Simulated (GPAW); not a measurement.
# Angle-resolved view of bilayer T-SnSe2, part 2 of 3

Aim: the bands that angle-resolved photoemission would see on bilayer T-SnSe2, and the vacuum level. Spin–orbit coupling is left out of the bands unless a step names it.

GPAW 26.7.0; DFT, PBEsol, PAW datasets of GPAW, plane waves, scalar-relativistic.

So far, gap on the k-mesh (eV): step 2 (the crystal that the slab is cut from) 0.653.

### Step 3. Relaxing the atoms

System of this step: SnSe2. The cell holds 6 atoms: 4 Se and 2 Sn. Its edges and angles: a = 3.811 Å, b = 3.811 Å, c = 24.192 Å, α = 90.0°, β = 90.0°, γ = 120.0°. It derives from SnSe2. How the cell was made: sheets cut from a layered crystal; 2 sheets. Regions: L1, 1 atom (1 Se); L2, 1 atom (1 Sn); L3, 1 atom (1 Se); rest, 3 atoms (2 Se and 1 Sn). Vacuum lies along c.

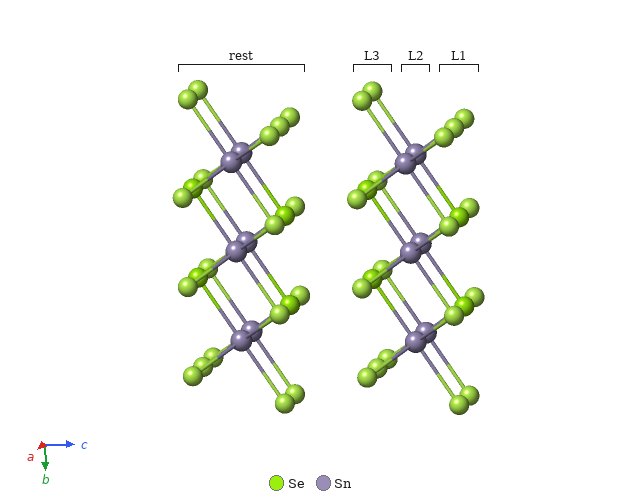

The cell of this step (selenium green, tin purple). 1×2×1 cells are drawn. Some periodic images of atoms are drawn too.

The cut or typed positions aren't at rest, and spectra shift with geometry, so the relaxation comes first.

run.py reads:

```python
import json
import numpy as np
from ase import Atoms
from ase.parallel import paropen
from gpaw import GPAW, PW, FermiDirac, Mixer, MixerDif, setup_paths
from ase.constraints import FixAtoms
from ase.optimize import BFGS

setup_paths.insert(0, '.')
atoms = Atoms(['Se', 'Sn', 'Se', 'Se', 'Sn', 'Se'],
              cell=[[3.811, 0.0, 0.0], [-1.9055, 3.300423, 0.0], [0.0, 0.0, 24.191728]],
              scaled_positions=[[0.333333, 0.666667, 0.689977], [0.0, 0.0, 0.62682], [0.666667, 0.333333, 0.563664], [0.333333, 0.666667, 0.436336], [0.0, 0.0, 0.37318], [0.666667, 0.333333, 0.310023]],
              pbc=(True, True, True))
params = dict(mode=PW(420),
              xc='PBEsol',
              kpts={'size': (6, 6, 1), 'gamma': True},
              occupations=FermiDirac(0.02),
              nbands=-8,
              maxiter=200,
              txt='gs.txt',
              mixer=Mixer(0.05, 8, 80))
atoms.calc = calc = GPAW(**params)
opt = BFGS(atoms, trajectory='relax.traj', logfile='relax.log')
done = opt.run(fmax=0.03, steps=45)
atoms.get_potential_energy()
ef = calc.get_fermi_level()
nk, ns = len(calc.get_ibz_k_points()), calc.get_number_of_spins()
out = dict(free=atoms.get_potential_energy(force_consistent=True), ef=ef, nel=calc.get_number_of_electrons(), cell=atoms.cell[:], frac=atoms.get_scaled_positions(wrap=False),
           eig=[[calc.get_eigenvalues(k, s) for k in range(nk)] for s in range(ns)], forces=atoms.get_forces(apply_constraint=False), done=bool(done))
out['v'] = calc.get_electrostatic_potential().mean(axis=(0, 1))
with paropen('out.json', 'w') as f:
    json.dump(out, f, default=lambda a: a.tolist())
```

Run with:

```
$ gpaw-setup -f PBEsol Se > setup.log
$ gpaw-setup -f PBEsol Sn > setup.log
$ OMP_NUM_THREADS=1 mpirun -n 4 gpaw python run.py > run.log
```

Numbers of over 12 decimals in the logs are rounded to 6 here.

Output:

```text
__  _  _
 | _ |_)|_||  |
 |__||  | ||/\| - 26.7.0

units:  Angstrom and eV
cores:  4
OpenMP: True

Versions:

Paths:

Git-hashes:

OMP_NUM_THREADS: 1

Environment variables:
  GPAW_CPUPY:          False
  GPAW_DEBUG:          False
  GPAW_MPI_BACKEND:    cgpaw
  GPAW_MPI_OPTIONS:    None
  GPAW_NO_C_EXTENSION: False
  GPAW_NO_GPU_MPI:     False
  GPAW_TRACE:          False
  GPAW_USE_GPUS:       False

Input parameters:
  mode=PW(ecut=420.0),
  kpts=MonkhorstPack(size=(6, 6, 1), gamma=True),
  maxiter=200,
  mixer=Pulay(name='pulay', nmaxold=8, beta=0.05, weight=80, sigma=0.015, g_ss=None),
  nbands=-8,
  occupations=Occupations(name='fermi-dirac', width=0.02, fixmagmom=False),
  xc=XC(name='PBEsol')

Diagonalizing LCAO Hamiltonian
Converting LCAO to pw mode

         Se

       Sn
             Se

         Se

       Sn

             Se

Atoms  # Å, Bohr magnetons
|   | symbol |         x |        y |         z |    initial magnetic moments |
|---|--------|-----------|----------|-----------|-----------------------------|
| 0 |     Se | -0.000002 | 2.200283 | 16.691736 | ( 0.0000,  0.0000,  0.0000) |
| 1 |     Sn |  0.000000 | 0.000000 | 15.163859 | ( 0.0000,  0.0000,  0.0000) |
| 2 |     Se |  1.905502 | 1.100140 | 13.636006 | ( 0.0000,  0.0000,  0.0000) |
| 3 |     Se | -0.000002 | 2.200283 | 10.555722 | ( 0.0000,  0.0000,  0.0000) |
| 4 |     Sn |  0.000000 | 0.000000 |  9.027869 | ( 0.0000,  0.0000,  0.0000) |
| 5 |     Se |  1.905502 | 1.100140 |  7.499992 | ( 0.0000,  0.0000,  0.0000) |

Unit cell  # Å
| periodic |         x |        y |         z |   lengths |     angles |
|----------|-----------|----------|-----------|-----------|------------|
|      yes |  3.811000 | 0.000000 |  0.000000 |  3.811000 |  90.000000 |
|      yes | -1.905500 | 3.300423 |  0.000000 |  3.811000 |  90.000000 |
|      yes |  0.000000 | 0.000000 | 24.191728 | 24.191728 | 119.999999 |

Number of symmetries: 2
Symmetry operations  # r_c * U_cc + t_c -> r_c
|   | kind |            matrix            |
|---|------|------------------------------|
| 0 |  E   |  1, 0, 0,  0, 1, 0,  0, 0, 1 |
| 1 |  i   | -1, 0, 0,  0,-1, 0,  0, 0,-1 |

BZ-sampling:
  Number of BZ points: 36
  Number of IBZ points: 20

  Monkhorst-Pack size: [6, 6, 1]
  Monkhorst-Pack shift: [0.083333, 0.083333, 0.0]

K-points  # in reciprocal-cell coordinates
|     |                                coordinates |     weight |
|-----|--------------------------------------------|------------|
|   0 | (  0.00000000,   0.00000000,   0.00000000) | 0.02777778 |
|   1 | (  0.00000000,   0.16666667,   0.00000000) | 0.05555556 |
|   2 | (  0.00000000,   0.33333333,   0.00000000) | 0.05555556 |
|   3 | (  0.00000000,   0.50000000,   0.00000000) | 0.02777778 |
|   4 | (  0.16666667,  -0.33333333,   0.00000000) | 0.05555556 |
|   5 | (  0.16666667,  -0.16666667,   0.00000000) | 0.05555556 |
|   6 | (  0.16666667,   0.00000000,   0.00000000) | 0.05555556 |
|   7 | (  0.16666667,   0.16666667,   0.00000000) | 0.05555556 |
|   8 | (  0.16666667,   0.33333333,   0.00000000) | 0.05555556 |
|   9 | (  0.16666667,   0.50000000,   0.00000000) | 0.05555556 |
| ... |                                            |            |
|  19 | (  0.50000000,   0.50000000,   0.00000000) | 0.02777778 |

Plane wave coefficients: 5995
Cutoff: 420.0 eV

Spin-components: 1 (collinear spins)
Bands:           34
Projectors:      32
Spin-degeneracy: 2
Datatype:        complex128

  Storage: CPU
  Wave functions: 64_594_560 bytes (16_148_640 per core)
  Projectors: 49_395_840 bytes (12_348_960 per core)

Parallelization:
  kpt:    4
  domain: 1
  band:   1

Density:
  Valence electrons: 52.0
  Components: 1
  Grid points: [ 20  20 120]
  Charge: 0.0  # |e|

Potential:
  Grid points: [ 20  20 120]

species:
  Se:
    name:    Selenium
    Z:       34.0
    valence: 6
    core:    28
    charge:  0.0  # [|e|]
    compensation charges:
      type: gauss
      rc: 0.27  # [Å]
      lmax: 2
    cutoffs:
      filter: 1.77  # [Å]
      core: 2.67  # [Å]
    projectors
    | kind |    occ | energy [eV] | rcut [Å] |
    |------|--------|-------------|----------|
    |   4s |  2.000 |     -17.281 |    0.847 |
    |   4p |  4.000 |      -6.511 |    1.005 |
    |    s |        |       9.930 |    0.847 |
    |    p |        |      20.700 |    1.005 |
    |    d |        |       0.000 |    0.847 |

    Using partial waves for Se as LCAO basis

  Sn:
    name:    Tin
    Z:       50.0
    valence: 14
    core:    36
    charge:  0.0  # [|e|]
    compensation charges:
      type: gauss
      rc: 0.38  # [Å]
      lmax: 2
    cutoffs:
      filter: 2.23  # [Å]
      core: 2.35  # [Å]
    projectors
    | kind |    occ | energy [eV] | rcut [Å] |
    |------|--------|-------------|----------|
    |   5s |  2.000 |     -10.584 |    1.201 |
    |   5p |  2.000 |      -3.711 |    1.270 |
    |   4d | 10.000 |     -25.798 |    1.185 |
    |    s |        |      16.628 |    1.201 |
    |    p |        |      23.501 |    1.270 |
    |    d |        |       1.413 |    1.185 |

    Using partial waves for Sn as LCAO basis

Reference energy: -600105.133111  # eV

eigensolver:
  PPCG
  Converge bands: occupied
  niter=2

density mixing:
  Pulay-Mixer
  Linear mixing parameters: 0.05
  Old densities: 8
  Fourier metric: weight=80, sigma=0.015

occupation numbers:
  Fermi-Dirac:
    width: 0.0200  # eV

poisson solver:
  ecut: 3360.0  # eV

xc functional:
  name: PBEsol with 2 nearest neighbor stencil

Initialization done in: 3.733 s

convergence criteria:
- Maximum [total energy] change in last 3 cyles: 0.0005 eV / valence electron
- Maximum integral of absolute [dens]ity change: 0.0001 electrons / valence electron
- Maximum integral of absolute [eigenst]ate change: 4e-08 eV^2 / valence electron
maximum number of iterations: 200

SCF iterations
|iter     |     time |      energy | eigst |  dens |
|---------|----------|-------------|-------|-------|
|iter:   1|       0s |  -26.510823 | +0.09 |       |
|iter:   2|       1s |  -26.432216 | -1.92 | -1.23 |
|iter:   3|       3s |  -26.129383 | -2.21 | -1.28 |
|iter:   4|       4s |  -26.136373 | -1.97 | -1.45 |
|iter:   5|       5s |  -26.045488 | -2.67 | -1.69 |
|iter:   6|       6s |  -26.049216 | -3.63 | -2.00 |
|iter:   7|       7s |  -26.041898c| -3.61 | -2.29 |
|iter:   8|       9s |  -26.041978c| -4.59 | -2.90 |
|iter:   9|      10s |  -26.041961c| -5.49 | -3.11 |
|iter:  10|      11s |  -26.041947c| -5.70 | -3.19 |
|iter:  11|      12s |  -26.041952c| -6.42 | -3.73 |
|iter:  12|      14s |  -26.041959c| -6.26 | -3.75 |
[...]
(s=0, k=5, n=25, [0.17, -0.17, 0.00]) -> (s=0, k=16, n=26, [0.50, 0.00, 0.00])
Direct/indirect transitions are different
Direct gap: 1.096 eV
Transition at: (s=0, k=3, n=25, [0.00, 0.50, 0.00])

Forces  # eV/Ang
|        x |        y |        z |
|----------|----------|----------|
|  0.00001 | -0.00000 |  0.53963 |  # Se   0
|  0.00000 | -0.00000 |  0.02175 |  # Sn   1
| -0.00001 |  0.00001 | -0.57464 |  # Se   2
|  0.00001 | -0.00001 |  0.57464 |  # Se   3
| -0.00000 |  0.00000 | -0.02175 |  # Sn   4
| -0.00001 |  0.00000 | -0.53963 |  # Se   5

Force computation time: 0.177  # s

         Se

       Sn
             Se

         Se

       Sn

             Se

Atoms  # Å, Bohr magnetons
|   | symbol |         x |         y |         z |    initial magnetic moments |
|---|--------|-----------|-----------|-----------|-----------------------------|
| 0 |     Se | -0.000002 |  2.200283 | 16.699445 | ( 0.0000,  0.0000,  0.0000) |
| 1 |     Sn |  0.000000 | -0.000000 | 15.164170 | ( 0.0000,  0.0000,  0.0000) |
| 2 |     Se |  1.905502 |  1.100140 | 13.627797 | ( 0.0000,  0.0000,  0.0000) |
| 3 |     Se | -0.000002 |  2.200283 | 10.563931 | ( 0.0000,  0.0000,  0.0000) |
| 4 |     Sn | -0.000000 |  0.000000 |  9.027558 | ( 0.0000,  0.0000,  0.0000) |
| 5 |     Se |  1.905502 |  1.100140 |  7.492283 | ( 0.0000,  0.0000,  0.0000) |

Unit cell  # Å
| periodic |         x |        y |         z |   lengths |     angles |
|----------|-----------|----------|-----------|-----------|------------|
|      yes |  3.811000 | 0.000000 |  0.000000 |  3.811000 |  90.000000 |
|      yes | -1.905500 | 3.300423 |  0.000000 |  3.811000 |  90.000000 |
|      yes |  0.000000 | 0.000000 | 24.191728 | 24.191728 | 119.999999 |

Initialization done in: 0.306 s

convergence criteria:
- Maximum [total energy] change in last 3 cyles: 0.0005 eV / valence electron
- Maximum integral of absolute [dens]ity change: 0.0001 electrons / valence electron
- Maximum integral of absolute [eigenst]ate change: 4e-08 eV^2 / valence electron
maximum number of iterations: 200

SCF iterations
|iter     |     time |      energy | eigst |  dens |
|---------|----------|-------------|-------|-------|
|iter:   1|      17s |  -26.068152 | -3.37 |       |
|iter:   2|      18s |  -26.063120 | -4.25 | -2.48 |
|iter:   3|      20s |  -26.060056c| -3.82 | -2.71 |
|iter:   4|      21s |  -26.058751c| -4.58 | -2.96 |
|iter:   5|      22s |  -26.058662c| -5.65 | -3.24 |
|iter:   6|      23s |  -26.058368c| -5.39 | -3.31 |
|iter:   7|      25s |  -26.058355c| -6.48 | -3.58 |
|iter:   8|      26s |  -26.058348c| -6.67 | -3.79 |
|iter:   9|      27s |  -26.058347c| -7.57c| -4.16c|

Converged in 9 steps
SCF loop duration: 10.850 s (1.206 s/step)
Energy contributions relative to reference atoms: (reference = -600105.133111)

Energy contributions:
  Kinetic:          52.296045
  Coulomb:         -47.485844
  Zero:             -0.267305
  External:          0.000000
  Xc:              -30.601243
  Entropy:          -0.000000
  Spinorbit:         0.000000
  ----------------------------
  Free energy:     -26.058347
  Extrapolated:    -26.058347

dipole moment: (0.000148, 0.000257, 0.001881)  # |e|*Ang

Fermi level: -0.086
Eigenvalues  # (at kpt = [0.000, 0.000, 0.000])
| band index |      eig [eV] | occ [0-2] |
|------------|---------------|-----------|
[...]
|        ... |               |           |
[...]
Gap: 0.803 eV
Transition (v -> c):
  (s=0, k=5, n=25, [0.17, -0.17, 0.00]) -> (s=0, k=16, n=26, [0.50, 0.00, 0.00])
Direct/indirect transitions are different
Direct gap: 1.073 eV
Transition at: (s=0, k=3, n=25, [0.00, 0.50, 0.00])

Forces  # eV/Ang
|        x |        y |        z |
|----------|----------|----------|
|  0.00001 | -0.00000 |  0.46170 |  # Se   0
|  0.00000 | -0.00000 |  0.01396 |  # Sn   1
| -0.00001 |  0.00000 | -0.48678 |  # Se   2
|  0.00001 | -0.00000 |  0.48678 |  # Se   3
| -0.00000 |  0.00000 | -0.01396 |  # Sn   4
| -0.00001 |  0.00000 | -0.46170 |  # Se   5

Force computation time: 0.183  # s

         Se

       Sn
             Se

         Se

       Sn

             Se

Atoms  # Å, Bohr magnetons
|   | symbol |         x |         y |         z |    initial magnetic moments |
|---|--------|-----------|-----------|-----------|-----------------------------|
| 0 |     Se | -0.000001 |  2.200283 | 16.743706 | ( 0.0000,  0.0000,  0.0000) |
| 1 |     Sn |  0.000000 | -0.000000 | 15.165508 | ( 0.0000,  0.0000,  0.0000) |
| 2 |     Se |  1.905501 |  1.100140 | 13.581131 | ( 0.0000,  0.0000,  0.0000) |
| 3 |     Se | -0.000001 |  2.200283 | 10.610597 | ( 0.0000,  0.0000,  0.0000) |
| 4 |     Sn | -0.000000 |  0.000000 |  9.026220 | ( 0.0000,  0.0000,  0.0000) |
| 5 |     Se |  1.905501 |  1.100140 |  7.448022 | ( 0.0000,  0.0000,  0.0000) |

Unit cell  # Å
| periodic |         x |        y |         z |   lengths |     angles |
|----------|-----------|----------|-----------|-----------|------------|
|      yes |  3.811000 | 0.000000 |  0.000000 |  3.811000 |  90.000000 |
|      yes | -1.905500 | 3.300423 |  0.000000 |  3.811000 |  90.000000 |
|      yes |  0.000000 | 0.000000 | 24.191728 | 24.191728 | 119.999999 |

Initialization done in: 0.311 s

convergence criteria:
- Maximum [total energy] change in last 3 cyles: 0.0005 eV / valence electron
- Maximum integral of absolute [dens]ity change: 0.0001 electrons / valence electron
- Maximum integral of absolute [eigenst]ate change: 4e-08 eV^2 / valence electron
maximum number of iterations: 200

SCF iterations
|iter     |     time |      energy | eigst |  dens |
|---------|----------|-------------|-------|-------|
|iter:   1|      29s |  -26.452792 | -1.84 |       |
|iter:   2|      30s |  -26.263779 | -2.69 | -1.69 |
|iter:   3|      31s |  -26.163414 | -2.36 | -1.94 |
|iter:   4|      32s |  -26.115586 | -2.93 | -2.18 |
|iter:   5|      33s |  -26.115174 | -4.95 | -2.37 |
|iter:   6|      35s |  -26.103645c| -3.56 | -2.41 |
|iter:   7|      36s |  -26.103494c| -5.33 | -2.68 |
|iter:   8|      37s |  -26.102525c| -4.54 | -2.71 |
|iter:   9|      38s |  -26.102517c| -6.42 | -3.38 |
|iter:  10|      39s |  -26.102484c| -6.19 | -3.39 |
|iter:  11|      41s |  -26.102483c| -7.14 | -4.07c|
|iter:  12|      42s |  -26.102483c| -8.30c| -4.22c|

Converged in 12 steps
SCF loop duration: 14.135 s (1.178 s/step)
Energy contributions relative to reference atoms: (reference = -600105.133111)

Energy contributions:
  Kinetic:          44.275579
  Coulomb:         -40.916998
  Zero:             -0.255569
  External:          0.000000
  Xc:              -29.205495
  Entropy:          -0.000000
  Spinorbit:         0.000000
  ----------------------------
  Free energy:     -26.102483
  Extrapolated:    -26.102483

dipole moment: (0.000099, 0.000171, 0.001251)  # |e|*Ang

Fermi level: -0.076
Eigenvalues  # (at kpt = [0.000, 0.000, 0.000])
| band index |      eig [eV] | occ [0-2] |
|------------|---------------|-----------|
[...]
|        ... |               |           |
[...]
|         26 |         0.911 |     0.000 |
|         27 |         1.719 |     0.000 |
|         28 |         2.552 |     0.000 |
|         29 |         2.631 |     0.000 |
|         30 |         4.052 |     0.000 |
|         31 |         4.052 |     0.000 |
|         32 |         4.207 |     0.000 |
|         33 |         4.207 |     0.000 |

Gap: 0.642 eV
Transition (v -> c):
  (s=0, k=5, n=25, [0.17, -0.17, 0.00]) -> (s=0, k=16, n=26, [0.50, 0.00, 0.00])
Direct/indirect transitions are different
Direct gap: 0.938 eV
Transition at: (s=0, k=3, n=25, [0.00, 0.50, 0.00])

Forces  # eV/Ang
|        x |        y |        z |
|----------|----------|----------|
|  0.00000 | -0.00000 |  0.01907 |  # Se   0
| -0.00000 |  0.00000 | -0.01624 |  # Sn   1
| -0.00000 |  0.00000 | -0.01418 |  # Se   2
|  0.00000 | -0.00000 |  0.01418 |  # Se   3
|  0.00000 | -0.00000 |  0.01624 |  # Sn   4
| -0.00000 |  0.00000 | -0.01907 |  # Se   5

Force computation time: 0.179  # s
```

The job ended after 49 s (4 MPI ranks of Intel Xeon Platinum 8488C (Sapphire Rapids), shared host).

Relaxation path:

| step | energy less that of the first step (eV) | largest force (eV/Å) |
| --- | --- | --- |
| 1 | 0.0000 | 0.5746 |
| 2 | -0.0164 | 0.4868 |
| 3 | -0.0605 | 0.0191 |

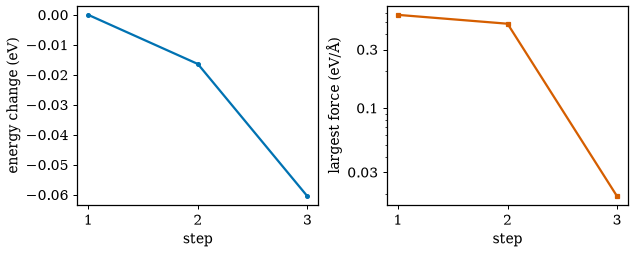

Energy and largest force along the relaxation.

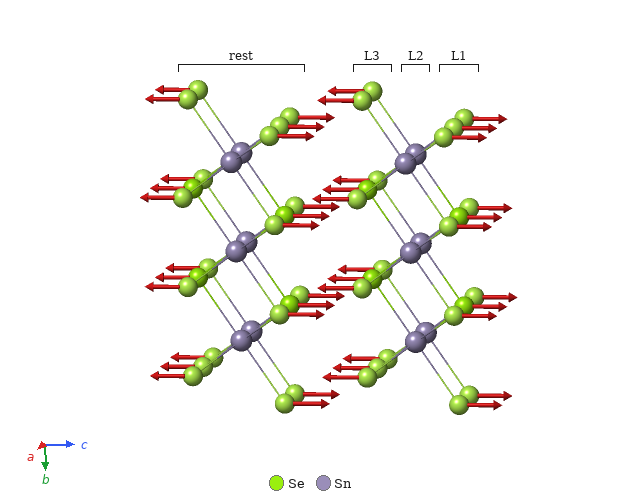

Displacements in the relaxation, exaggerated; the longest in the cell stands for 0.05 Å. 1×2×1 cells are drawn. Some periodic images of atoms are drawn too.

The atoms that moved most (Å):

| atom | dx | dy | dz | length |
| --- | --- | --- | --- | --- |
| Se3 | 0.000 | 0.000 | -0.055 | 0.055 |
| Se4 | 0.000 | 0.000 | 0.055 | 0.055 |
| Se1 | 0.000 | 0.000 | 0.052 | 0.052 |
| Se6 | 0.000 | 0.000 | -0.052 | 0.052 |

Final coordinates:

```cif
data_structure
_symmetry_space_group_name_H-M 'P 1'
_symmetry_Int_Tables_number 1
_cell_length_a 3.8110
_cell_length_b 3.8110
_cell_length_c 24.1917
_cell_angle_alpha 90.000
_cell_angle_beta 90.000
_cell_angle_gamma 120.000
_cell_volume 304.28
loop_
_atom_site_label
_atom_site_type_symbol
_atom_site_fract_x
_atom_site_fract_y
_atom_site_fract_z
_atom_site_occupancy
Se1 Se 0.33333 0.66667 0.69213 1
Sn2 Sn 0.00000 0.00000 0.62689 1
Se3 Se 0.66667 0.33333 0.56140 1
Se4 Se 0.33333 0.66667 0.43860 1
Sn5 Sn 0.00000 0.00000 0.37311 1
Se6 Se 0.66667 0.33333 0.30787 1
```

This step gave:

```
free energy                                                         : -26.10 eV
Fermi energy                                                        : -0.07639 eV
gap on the k-mesh                                                   : 0.6424 eV
ionisation potential, upper face                                    : 5.959 eV
upper vacuum level less the lowest empty level (Kohn–Sham affinity) : 5.317 eV
ionisation potential, lower face                                    : 5.959 eV
```

The relaxation ends 10 meV an atom lower, with a reported largest force of 0.019 eV/Å.

(Part 2 of 3 ends here.)

[Logs are printed without paths, hosts, clocks, repeated set-up lines and the standing remarks that a program may print on its own settings, such as how far it seeks lower states.]

[Hosts, paths, dates, database ids (printed as entryN), source tags and the programs' standing remarks are cut or masked in the printed files.]

[Maps of the electrostatic potential energy from the unnamed code leave out the sawtooth potential of an applied field or a dipole correction, so their vacuum need not be flat; work functions include it.]
